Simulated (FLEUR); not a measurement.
```
Pt Sn
1.0
     6.42500    0.00000    0.00000
     0.00000    6.42500    0.00000
     0.00000    0.00000    6.42500
Pt Sn
4 8
Direct
  0.00000 0.00000 0.00000
  0.50000 0.50000 0.00000
  0.50000 0.00000 0.50000
  0.00000 0.50000 0.50000
  0.75000 0.25000 0.25000
  0.25000 0.75000 0.25000
  0.25000 0.25000 0.75000
  0.75000 0.75000 0.75000
  0.25000 0.25000 0.25000
  0.75000 0.75000 0.25000
  0.75000 0.25000 0.75000
  0.25000 0.75000 0.75000
```

Space group Fm-3m.

Theory: Kohn-Sham DFT of a periodic cell, PBEsol, all-electron in FLEUR.

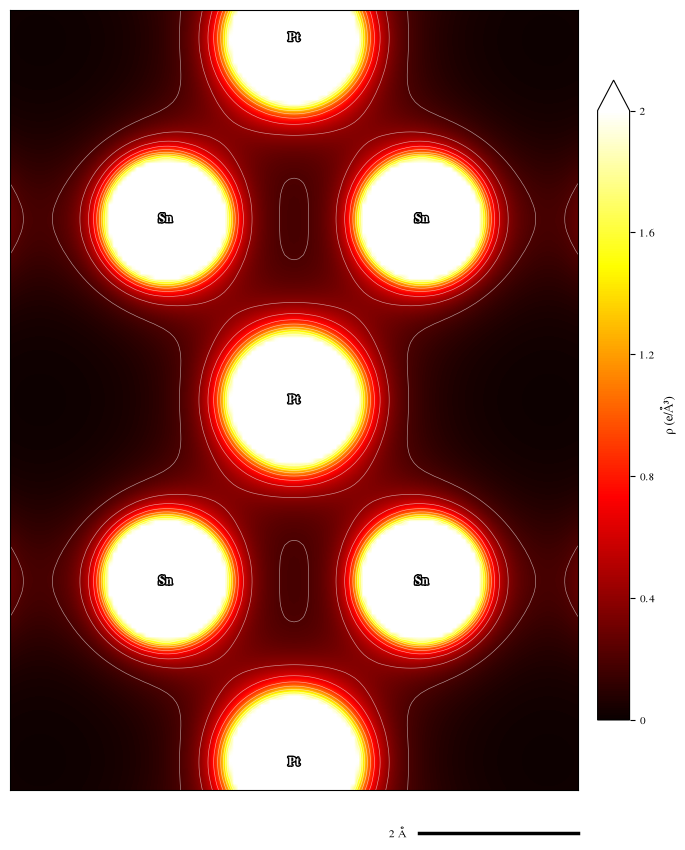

Sn$_{2}$Pt. Total electron density on the (110) plane of the conventional cell.

The calculation treats all electrons.

What do the fields say about this system?

- The plane passes through Pt and Sn nuclei.
- Sn–Pt (2.78 Å): the density is about 0.37 e/Å³ at the midpoint.
- Between the atoms the lowest density in this plane is 0.01 e/Å³.

Run time: the PBEsol single point behind this (3 atoms in its input) took 2.5 min on one thread of Arm Neoverse V2. The command was `inpgen -f crystal.txt -profile fastHighL; fleur_MPI`. The host was shared, so the time is rough.
